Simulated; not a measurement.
# C7H5ClO: single points with varied inputs

How do the results and run time of C7H5ClO respond when the settings are drawn wide?

Computed with an electronic-structure code, Gaussian basis. Level: the settings change from run to run.

**1. The geometry**

The structure was relaxed beforehand with PBE0-D4 in a triple-zeta def2 set.

SMILES `O=C(Cl)c1ccccc1`, 14 atoms, charge 0, spin multiplicity 1.

Atoms are counted from 1 here; the program's logs count them from 0.

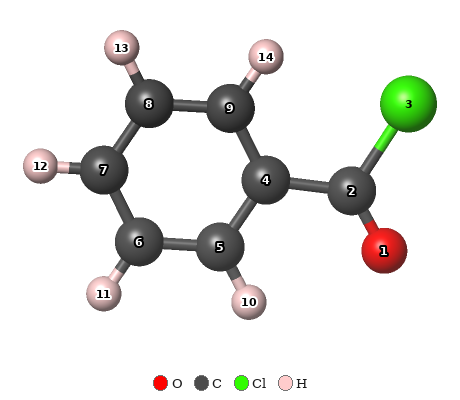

The geometry (oxygen red, carbon dark grey, chlorine green, hydrogen pink); atoms are numbered from 1 in the order of the file.

**2. wPBEh/STO-3G**

Options: density fitting with def2-universal-jkfit.

Input file in.yaml:

```yaml
crystal:
  periodic: [false, false, false]
  atoms:
    - {symbol: O, position_ang: [2.592764, -1.669792, -0.649406]}
    - {symbol: C, position_ang: [1.662364, -1.615555, 0.082421]}
    - {symbol: Cl, position_ang: [1.488970, -2.853576, 1.360573]}
    - {symbol: C, position_ang: [0.594540, -0.596628, 0.046807]}
    - {symbol: C, position_ang: [0.702566, 0.382685, -0.941801]}
    - {symbol: C, position_ang: [-0.256685, 1.371975, -1.041664]}
    - {symbol: C, position_ang: [-1.327834, 1.390712, -0.157683]}
    - {symbol: C, position_ang: [-1.437565, 0.418721, 0.825739]}
    - {symbol: C, position_ang: [-0.479551, -0.575118, 0.930764]}
    - {symbol: H, position_ang: [1.545739, 0.349076, -1.620242]}
    - {symbol: H, position_ang: [-0.171239, 2.131397, -1.809738]}
    - {symbol: H, position_ang: [-2.080140, 2.167241, -0.236374]}
    - {symbol: H, position_ang: [-2.273419, 0.434226, 1.514824]}
    - {symbol: H, position_ang: [-0.560487, -1.335364, 1.695770]}
basis:
  gaussian: {orbitals: STO-3G, fitting: {mean_field: def2-universal-jkfit}}
hamiltonian: {xc: {name: wPBEh}}
```

Started as:

```sh
dft run in.yaml --threads 2 --pin off --events-out ev --progress --plain --max-ram 31744MiB --backend cpu
```

Log:

```text
Functional definition: wPBEh
  name "wPBEh"
  cite "Heyd, Scuseria & Ernzerhof, J. Chem. Phys. 118, 8207 (2003) doi:10.1063/1.1564060"
  cite "Krukau, Vydrov, Izmaylov & Scuseria, J. Chem. Phys. 125, 224106 (2006) doi:10.1063/1.2404663"
  cite "Heyd & Scuseria, J. Chem. Phys. 120, 7274 (2004) doi:10.1063/1.1668634"
  cite "Ernzerhof & Perdew, J. Chem. Phys. 109, 3313 (1998) doi:10.1063/1.476928"
  cite "Perdew, Burke & Ernzerhof, Phys. Rev. Lett. 77, 3865 (1996) doi:10.1103/PhysRevLett.77.3865"
  parent pbe
  parameter a = 0.25
  parameter omega = 0.11/bohr
  exchange = wpbe_x - a*pbe_x_sr(omega) + a*exact_x_sr(omega)
  correlation = pbe_c
820 factors; integrals over basis functions are off by at most 9.1e-3 eV
820 factors; integrals over basis functions are off by at most 1.8e-7 eV
mean field evaluation 1: about -21640.7932 eV, gradient 3.0e1 eV
mean field evaluation 2: about -21633.1498 eV, gradient 6.6e1 eV
mean field evaluation 4: about -21643.4700 eV, gradient 2.7e0 eV
mean field evaluation 8: about -21643.5050 eV, gradient 5.9e-2 eV
mean field evaluation 16: about -21643.5051 eV, gradient 9.8e-6 eV
mean field -21643.50505597 eV, -795.3841403121 hartree, gradient 9.8e-6 eV, S^2 0.000000; 0 other end points of the search recorded, 0 dependent functions left out
reference -21643.50508145 eV, -795.3841412486 hartree; 36, 36 occupied and 18, 18 virtual orbitals, 820 factors
Total energy: -21643.50508145 eV, -795.3841412486 hartree
```

Run time: 1.3 s. Hardware: 2 threads of AMD EPYC 7R13, shared host.

**3. r2SCAN0/aug-cc-pVTZ**

This run has atoms shaken by 0.15 Å.

Input file in.yaml:

```yaml
crystal:
  periodic: [false, false, false]
  atoms:
    - {symbol: O, position_ang: [2.492901, -1.515461, -0.408901]}
    - {symbol: C, position_ang: [1.540671, -1.501594, 0.031061]}
    - {symbol: Cl, position_ang: [1.439471, -2.792995, 1.608946]}
    - {symbol: C, position_ang: [0.795544, -0.444786, -0.144258]}
    - {symbol: C, position_ang: [0.991432, 0.248938, -1.173125]}
    - {symbol: C, position_ang: [-0.554102, 1.238475, -1.021287]}
    - {symbol: C, position_ang: [-1.106039, 1.258461, -0.309627]}
    - {symbol: C, position_ang: [-1.640163, 0.322451, 1.021203]}
    - {symbol: C, position_ang: [-0.665204, -0.449564, 0.939405]}
    - {symbol: H, position_ang: [1.606701, 0.097193, -1.649080]}
    - {symbol: H, position_ang: [-0.397109, 2.239557, -1.907037]}
    - {symbol: H, position_ang: [-2.165495, 1.952096, -0.176784]}
    - {symbol: H, position_ang: [-2.221891, 0.685807, 1.509452]}
    - {symbol: H, position_ang: [-0.481415, -1.164003, 1.508023]}
basis:
  gaussian: {orbitals: aug-cc-pVTZ}
hamiltonian: {xc: {name: r2SCAN0}}
output: {forces: true}
```

Started as:

```sh
dft run in.yaml --threads 2 --pin off --events-out ev --progress --plain --max-ram 31744MiB --backend cuda --devices 0, --max-vram 18GiB
```

Log, shortened:

```text
Functional definition: r2SCAN0
  name "r2SCAN0"
  cite "Bursch, Neugebauer, Ehlert & Grimme, J. Chem. Phys. 156, 134105 (2022) doi:10.1063/5.0086040"
  cite "Furness, Kaplan, Ning, Perdew & Sun, J. Phys. Chem. Lett. 11, 8208 (2020) doi:10.1021/acs.jpclett.0c02405"
  cite "Furness, Kaplan, Ning, Perdew & Sun, J. Phys. Chem. Lett. 11, 9248 (2020) doi:10.1021/acs.jpclett.0c03077"
  parent r2scan
[...]
2294 factors; their error is unknown
[...]
mean field -21878.69706718 eV, -804.0272873052 hartree, gradient 4.4e-5 eV, S^2 0.000000; 0 other end points of the search recorded, 0 dependent functions left out
[...]
reference -21878.69709220 eV, -804.0272882249 hartree; 36, 36 occupied and 497, 497 virtual orbitals, 2294 factors
Total energy: -21878.69709220 eV, -804.0272882249 hartree
Atom 0 at     2.492901    -1.515461    -0.408901 Å, force    17.595930    -3.176115    -7.895840 eV/Å
[...]
Atom 4 at     0.991432     0.248938    -1.173125 Å, force   -23.180057     7.354270    14.653831 eV/Å
Atom 5 at    -0.554102     1.238475    -1.021287 Å, force    59.172162     2.882564   -74.090011 eV/Å
Atom 6 at    -1.106039     1.258461    -0.309627 Å, force   -62.405622     3.395887    71.813575 eV/Å
Atom 7 at    -1.640163     0.322451     1.021203 Å, force    13.385329    -2.968359   -13.564319 eV/Å
Atom 8 at    -0.665204    -0.449564     0.939405 Å, force     3.830331     1.504653    -4.340212 eV/Å
Atom 9 at     1.606701     0.097193    -1.649080 Å, force    19.118191    -3.476098   -16.228883 eV/Å
Atom 10 at    -0.397109     2.239557    -1.907037 Å, force    -0.492077    -3.486870     2.221100 eV/Å
Atom 11 at    -2.165495     1.952096    -0.176784 Å, force     3.212036    -1.180018    -0.816606 eV/Å
Atom 12 at    -2.221891     0.685807     1.509452 Å, force   -12.403674     6.765447    10.019739 eV/Å
Atom 13 at    -0.481415    -1.164003     1.508023 Å, force     1.596071    -6.415712     5.063108 eV/Å
Dipole moment:    -0.584603     0.815628    -0.349738 e Å
```

It took 4.2 s on 1 × H100 (card shared with other runs) with 2 threads of AMD EPYC 7R13, shared host; peak host memory 1.2 GiB.

Largest force 95.201 eV/Å, dipole 5.10 D.

**4. SVWN5/aug-cc-pVDZ**

This run has charge +1, multiplicity 2, density fitting with cc-pVTZ-jkfit, the search for lower states set to full.

Input file in.yaml:

```yaml
crystal:
  periodic: [false, false, false]
  atoms:
    - {symbol: O, position_ang: [2.592764, -1.669792, -0.649406]}
    - {symbol: C, position_ang: [1.662364, -1.615555, 0.082421]}
    - {symbol: Cl, position_ang: [1.488970, -2.853576, 1.360573]}
    - {symbol: C, position_ang: [0.594540, -0.596628, 0.046807]}
    - {symbol: C, position_ang: [0.702566, 0.382685, -0.941801]}
    - {symbol: C, position_ang: [-0.256685, 1.371975, -1.041664]}
    - {symbol: C, position_ang: [-1.327834, 1.390712, -0.157683]}
    - {symbol: C, position_ang: [-1.437565, 0.418721, 0.825739]}
    - {symbol: C, position_ang: [-0.479551, -0.575118, 0.930764]}
    - {symbol: H, position_ang: [1.545739, 0.349076, -1.620242]}
    - {symbol: H, position_ang: [-0.171239, 2.131397, -1.809738]}
    - {symbol: H, position_ang: [-2.080140, 2.167241, -0.236374]}
    - {symbol: H, position_ang: [-2.273419, 0.434226, 1.514824]}
    - {symbol: H, position_ang: [-0.560487, -1.335364, 1.695770]}
basis:
  gaussian: {orbitals: aug-cc-pVDZ, fitting: {mean_field: cc-pVTZ-jkfit}}
total_charge: 1
magnetization: {spin_polarized: true, initial_magnetization: 1}
hamiltonian: {xc: {name: SVWN5}}
scf: {lower_state_search: full}
output: {forces: true}
```

Started as:

```sh
dft run in.yaml --threads 2 --pin off --events-out ev --progress --plain --max-ram 31744MiB --backend cpu
```

Log, shortened:

```text
Functional definition: SVWN5
  name "SVWN5"
  cite "Dirac, Proc. Camb. Phil. Soc. 26, 376 (1930) doi:10.1017/S0305004100016108"
  cite "Slater, Phys. Rev. 81, 385 (1951) doi:10.1103/PhysRev.81.385"
  cite "Vosko, Wilk & Nusair, Can. J. Phys. 58, 1200 (1980) doi:10.1139/p80-159"
[...]
903 factors; integrals over basis functions are off by at most 2.3e-1 eV
[...]
mean field -21779.79855767 eV, -800.3928341167 hartree, gradient 3.2e-6 eV, S^2 0.751872; 18 other end points of the search recorded, 0 dependent functions left out
[...]
reference -21779.79865544 eV, -800.3928377096 hartree; 36, 35 occupied and 220, 221 virtual orbitals, 903 factors
Total energy: -21779.79865544 eV, -800.3928377096 hartree
Atom 0 at     2.592764    -1.669792    -0.649406 Å, force     1.151817    -0.216489    -0.670377 eV/Å
[...]
Atom 4 at     0.702566     0.382685    -0.941801 Å, force     0.529016    -0.990954     0.321426 eV/Å
Atom 5 at    -0.256685     1.371975    -1.041664 Å, force    -1.012728     0.603564     0.248307 eV/Å
Atom 6 at    -1.327834     1.390712    -0.157683 Å, force     0.010350    -0.029718    -0.177801 eV/Å
Atom 7 at    -1.437565     0.418721     0.825739 Å, force    -0.406593     1.031058    -0.197683 eV/Å
Atom 8 at    -0.479551    -0.575118     0.930764 Å, force     1.265655    -0.619291    -0.190090 eV/Å
Atom 9 at     1.545739     0.349076    -1.620242 Å, force     0.524594    -0.056432    -0.528039 eV/Å
Atom 10 at    -0.171239     2.131397    -1.809738 Å, force     0.099664     0.516174    -0.402375 eV/Å
Atom 11 at    -2.080140     2.167241    -0.236374 Å, force    -0.424085     0.433232    -0.040787 eV/Å
Atom 12 at    -2.273419     0.434226     1.514824 Å, force    -0.537160    -0.031370     0.374916 eV/Å
Atom 13 at    -0.560487    -1.335364     1.695770 Å, force    -0.163181    -0.676299     0.426649 eV/Å
Dipole moment:    -0.757178     0.751227    -0.046793 e Å
```

It took 90 s on 2 threads of AMD EPYC 7R13, shared host; peak memory 0.92 GiB.

Largest force 2.077 eV/Å, ⟨S²⟩ 0.752.

**5. wB97M-V/ANO-RCC-VTZP**

Set apart from the defaults: atoms shaken by 0.15 Å, high accuracy.

Input file in.yaml:

```yaml
crystal:
  periodic: [false, false, false]
  atoms:
    - {symbol: O, position_ang: [2.787790, -1.758342, -0.592151]}
    - {symbol: C, position_ang: [1.676325, -1.884117, 0.425321]}
    - {symbol: Cl, position_ang: [1.326698, -2.813991, 1.469000]}
    - {symbol: C, position_ang: [0.706668, -0.507112, 0.058886]}
    - {symbol: C, position_ang: [0.714590, 0.266171, -1.183265]}
    - {symbol: C, position_ang: [-0.277013, 1.385616, -1.298967]}
    - {symbol: C, position_ang: [-1.138079, 1.285111, -0.111655]}
    - {symbol: C, position_ang: [-1.573114, 0.595836, 0.560863]}
    - {symbol: C, position_ang: [-0.382349, -0.416443, 0.818844]}
    - {symbol: H, position_ang: [1.450898, 0.174413, -1.757667]}
    - {symbol: H, position_ang: [-0.268835, 1.988181, -1.922756]}
    - {symbol: H, position_ang: [-2.157901, 2.183043, -0.296731]}
    - {symbol: H, position_ang: [-2.289901, 0.531904, 1.508248]}
    - {symbol: H, position_ang: [-0.692076, -1.290683, 1.673575]}
basis:
  gaussian: {orbitals: ANO-RCC-VTZP}
hamiltonian: {xc: {name: wB97M-V}}
accuracy: high
output: {forces: true}
```

Started as:

```sh
dft run in.yaml --threads 2 --pin off --events-out ev --progress --plain --max-ram 31744MiB --backend cuda --devices 0, --max-vram 18GiB
```

Log, shortened:

```text
Functional definition: wB97M-V
  name "wB97M-V"
  cite "Mardirossian & Head-Gordon, J. Chem. Phys. 144, 214110 (2016) doi:10.1063/1.4952647"
  cite "Becke, J. Chem. Phys. 107, 8554 (1997) doi:10.1063/1.475007"
  cite "Vydrov & Van Voorhis, J. Chem. Phys. 133, 244103 (2010) doi:10.1063/1.3521275"
  # Of w^i u^j: cxij and so on, Table III.
[...]
  gx(w, u) = 1 - cx + cx01*u + cx10*w
  gss(w, u) = css00 + css04*u^4 + css10*w + css20*w^2 + css43*w^4*u^3
  gos(w, u) = cos00 + cos10*w + (cos20 + cos21*u)*w^2 + (cos60 + cos61*u)*w^6
[...]
      + integral(e_c_pw_mod_opposite_spin*gos(b97_w_opposite, b97_u_opposite)) + vv10(b, c)
6596 factors; integrals over basis functions are off by at most 3.7e-9 eV
813 factors; integrals over basis functions are off by at most 1.8e-9 eV
[...]
Atom 4 at     0.714590     0.266171    -1.183265 Å, force    -7.225575     4.380672     5.203800 eV/Å
Atom 5 at    -0.277013     1.385616    -1.298967 Å, force     3.749638   -15.665713    13.624805 eV/Å
Atom 6 at    -1.138079     1.285111    -0.111655 Å, force     6.436620    28.913237   -26.799370 eV/Å
Atom 7 at    -1.573114     0.595836     0.560863 Å, force    -8.786688   -26.200353    26.806020 eV/Å
Atom 8 at    -0.382349    -0.416443     0.818844 Å, force    -4.200733    -2.868534     3.153976 eV/Å
Atom 9 at     1.450898     0.174413    -1.757667 Å, force     5.764615    -0.936773    -5.036944 eV/Å
Atom 10 at    -0.268835     1.988181    -1.922756 Å, force    -0.193276     9.987965   -10.169798 eV/Å
Atom 11 at    -2.157901     2.183043    -0.296731 Å, force     2.784734    -1.144053     0.180593 eV/Å
Atom 12 at    -2.289901     0.531904     1.508248 Å, force     0.996113     0.544046    -2.827040 eV/Å
Atom 13 at    -0.692076    -1.290683     1.673575 Å, force     1.360149     2.613430    -2.243973 eV/Å
Dipole moment:    -0.646013    -0.115885     0.548351 e Å
```

It took 2 min on 1 × H100 (card shared with other runs) with 2 threads of AMD EPYC 7R13, shared host; peak host memory 2.5 GiB.

Largest force 39.945 eV/Å, dipole 4.11 D.

**6. r2SCAN0/ANO-RCC-VTZP**

This run has atoms shaken by 0.03 Å, finite nuclei, a point charge of 1.00 e beside it, D4 dispersion.

Input file in.yaml:

```yaml
crystal:
  periodic: [false, false, false]
  atoms:
    - {symbol: O, position_ang: [2.523146, -1.670174, -0.694067]}
    - {symbol: C, position_ang: [1.675865, -1.574812, 0.046398]}
    - {symbol: Cl, position_ang: [1.495413, -2.860488, 1.408021]}
    - {symbol: C, position_ang: [0.665259, -0.641354, 0.056716]}
    - {symbol: C, position_ang: [0.782903, 0.392725, -0.917110]}
    - {symbol: C, position_ang: [-0.271837, 1.355942, -1.036026]}
    - {symbol: C, position_ang: [-1.332724, 1.395446, -0.180137]}
    - {symbol: C, position_ang: [-1.412301, 0.428689, 0.842222]}
    - {symbol: C, position_ang: [-0.470876, -0.613085, 0.870794]}
    - {symbol: H, position_ang: [1.519260, 0.391775, -1.649139]}
    - {symbol: H, position_ang: [-0.161060, 2.194777, -1.812965]}
    - {symbol: H, position_ang: [-2.065375, 2.118846, -0.236029]}
    - {symbol: H, position_ang: [-2.271363, 0.405192, 1.460295]}
    - {symbol: H, position_ang: [-0.509104, -1.350911, 1.697751]}
basis:
  gaussian: {orbitals: ANO-RCC-VTZP, nuclear_model: gaussian, point_charges: [{charge: 1.00, position_ang: [7.157, 0.281, 0.770]}]}
hamiltonian: {xc: {name: r2SCAN0}, dispersion: d4}
output: {forces: true}
```

Launched as before.

Log, shortened:

```text
Functional definition: r2SCAN0
  name "r2SCAN0"
  cite "Bursch, Neugebauer, Ehlert & Grimme, J. Chem. Phys. 156, 134105 (2022) doi:10.1063/5.0086040"
  cite "Furness, Kaplan, Ning, Perdew & Sun, J. Phys. Chem. Lett. 11, 8208 (2020) doi:10.1021/acs.jpclett.0c02405"
  cite "Furness, Kaplan, Ning, Perdew & Sun, J. Phys. Chem. Lett. 11, 9248 (2020) doi:10.1021/acs.jpclett.0c03077"
  parent r2scan
[...]
2398 factors; their error is unknown
[...]
mean field -21949.64154942 eV, -806.6344489397 hartree, gradient 5.4e-5 eV, S^2 0.000000; 0 other end points of the search recorded, 0 dependent functions left out
[...]
reference -21949.64156719 eV, -806.6344495929 hartree; 36, 36 occupied and 308, 308 virtual orbitals, 2398 factors
Total energy: -21949.77765354 eV, -806.6394506738 hartree
Relativity: scalar
[...]
Atom 4 at     0.782903     0.392725    -0.917110 Å, force    -3.484480     0.508700     1.149517 eV/Å
Atom 5 at    -0.271837     1.355942    -1.036026 Å, force     2.502020     0.781504    -1.558171 eV/Å
Atom 6 at    -1.332724     1.395446    -0.180137 Å, force     1.076062    -2.228604     1.576440 eV/Å
Atom 7 at    -1.412301     0.428689     0.842222 Å, force     1.071926    -0.745973    -1.908203 eV/Å
Atom 8 at    -0.470876    -0.613085     0.870794 Å, force    -0.029766     0.210960     1.908403 eV/Å
Atom 9 at     1.519260     0.391775    -1.649139 Å, force     1.359808    -0.045597    -0.804541 eV/Å
Atom 10 at    -0.161060     2.194777    -1.812965 Å, force    -0.196855    -1.661720     1.204741 eV/Å
Atom 11 at    -2.065375     2.118846    -0.236029 Å, force    -1.291144     1.403583    -0.268256 eV/Å
Atom 12 at    -2.271363     0.405192     1.460295 Å, force    -0.370296    -0.033815     0.670003 eV/Å
Atom 13 at    -0.509104    -1.350911     1.697751 Å, force    -0.239744     0.534124    -0.937496 eV/Å
Dipole moment:    -0.883986     0.734716    -0.086275 e Å
```

It took 11 s on 1 × H100 (card shared with other runs) with 2 threads of AMD EPYC 7R13, shared host; peak host memory 1.4 GiB.

Largest force 5.534 eV/Å, dipole 5.54 D.

**7. B2GP-PLYP/def2-mTZVP**

This run has high accuracy.

Input file in.yaml:

```yaml
crystal:
  periodic: [false, false, false]
  atoms:
    - {symbol: O, position_ang: [2.592764, -1.669792, -0.649406]}
    - {symbol: C, position_ang: [1.662364, -1.615555, 0.082421]}
    - {symbol: Cl, position_ang: [1.488970, -2.853576, 1.360573]}
    - {symbol: C, position_ang: [0.594540, -0.596628, 0.046807]}
    - {symbol: C, position_ang: [0.702566, 0.382685, -0.941801]}
    - {symbol: C, position_ang: [-0.256685, 1.371975, -1.041664]}
    - {symbol: C, position_ang: [-1.327834, 1.390712, -0.157683]}
    - {symbol: C, position_ang: [-1.437565, 0.418721, 0.825739]}
    - {symbol: C, position_ang: [-0.479551, -0.575118, 0.930764]}
    - {symbol: H, position_ang: [1.545739, 0.349076, -1.620242]}
    - {symbol: H, position_ang: [-0.171239, 2.131397, -1.809738]}
    - {symbol: H, position_ang: [-2.080140, 2.167241, -0.236374]}
    - {symbol: H, position_ang: [-2.273419, 0.434226, 1.514824]}
    - {symbol: H, position_ang: [-0.560487, -1.335364, 1.695770]}
basis:
  gaussian: {orbitals: def2-mTZVP}
hamiltonian: {xc: {name: B2GP-PLYP}}
accuracy: high
output: {forces: true}
```

Started as:

```sh
dft run in.yaml --threads 2 --pin off --events-out ev --progress --plain --max-ram 31744MiB --backend cpu
```

Log, shortened:

```text
Functional definition: B2GP-PLYP
  name "B2GP-PLYP"
  cite "Karton, Tarnopolsky, Lamère, Schatz & Martin, J. Phys. Chem. A 112, 12868 (2008) doi:10.1021/jp801805p"
  cite "Becke, Phys. Rev. A 38, 3098 (1988) doi:10.1103/PhysRevA.38.3098"
  cite "Lee, Yang & Parr, Phys. Rev. B 37, 785 (1988) doi:10.1103/PhysRevB.37.785"
[...]
4049 factors; integrals over basis functions are off by at most 2.5e-8 eV
[...]
mean field -21881.84893261 eV, -804.1431162235 hartree, gradient 2.2e-8 eV, S^2 0.000000; 0 other end points of the search recorded, 0 dependent functions left out
13 core orbitals not correlated: weight in the atoms' cores, before any rotation towards them, 1.000 or more for the frozen orbitals, at most 0.000 for the correlated occupied ones
reference -21881.84895551 eV, -804.1431170651 hartree; 23, 23 occupied and 158, 158 virtual orbitals, 4049 factors
[...]
Atom 4 at     0.702566     0.382685    -0.941801 Å, force     0.216026    -0.018257    -0.165041 eV/Å
Atom 5 at    -0.256685     1.371975    -1.041664 Å, force     0.005518     0.174846    -0.164278 eV/Å
Atom 6 at    -1.327834     1.390712    -0.157683 Å, force    -0.188915     0.191101    -0.016145 eV/Å
Atom 7 at    -1.437565     0.418721     0.825739 Å, force    -0.175305     0.016280     0.133392 eV/Å
Atom 8 at    -0.479551    -0.575118     0.930764 Å, force    -0.022673    -0.217392     0.217621 eV/Å
Atom 9 at     1.545739     0.349076    -1.620242 Å, force    -0.097531     0.024225     0.059644 eV/Å
Atom 10 at    -0.171239     2.131397    -1.809738 Å, force    -0.009739    -0.080141     0.081584 eV/Å
Atom 11 at    -2.080140     2.167241    -0.236374 Å, force     0.081412    -0.083807     0.007897 eV/Å
Atom 12 at    -2.273419     0.434226     1.514824 Å, force     0.088320    -0.000323    -0.074156 eV/Å
Atom 13 at    -0.560487    -1.335364     1.695770 Å, force    -0.040503     0.130375    -0.085335 eV/Å
Dipole moment:    -0.604016     0.538303     0.014734 e Å
```

Wall time 69 s (2 threads of AMD EPYC 7R13, shared host); peak memory 1.5 GiB.

Largest force 0.874 eV/Å, dipole 3.89 D.

**8. B97/STO-3G**

Edit in.yaml of step 7 so:

```diff
@@ -18,5 +18,3 @@
 basis:
-  gaussian: {orbitals: def2-mTZVP}
-hamiltonian: {xc: {name: B2GP-PLYP}}
-accuracy: high
-output: {forces: true}
+  gaussian: {orbitals: STO-3G}
+hamiltonian: {xc: {name: B97}}
```

Same command.

Log, shortened:

```text
Functional definition: B97
  name "B97"
  cite "Becke, J. Chem. Phys. 107, 8554 (1997) doi:10.1063/1.475007"
[...]
      + integral(e_c_pw_opposite_spin*poly(b97_u_opposite, cos0, cos1, cos2))
742 factors; integrals over basis functions are off by at most 3.2e-5 eV
[...]
mean field -21651.73206835 eV, -795.6864774407 hartree, gradient 3.5e-5 eV, S^2 0.000000; 0 other end points of the search recorded, 0 dependent functions left out
reference -21651.73208399 eV, -795.6864780157 hartree; 36, 36 occupied and 18, 18 virtual orbitals, 742 factors
Total energy: -21651.73208399 eV, -795.6864780157 hartree
```

It took 2.5 s on 2 threads of AMD EPYC 7R13, shared host.

(Continued in part 2 of 2.)
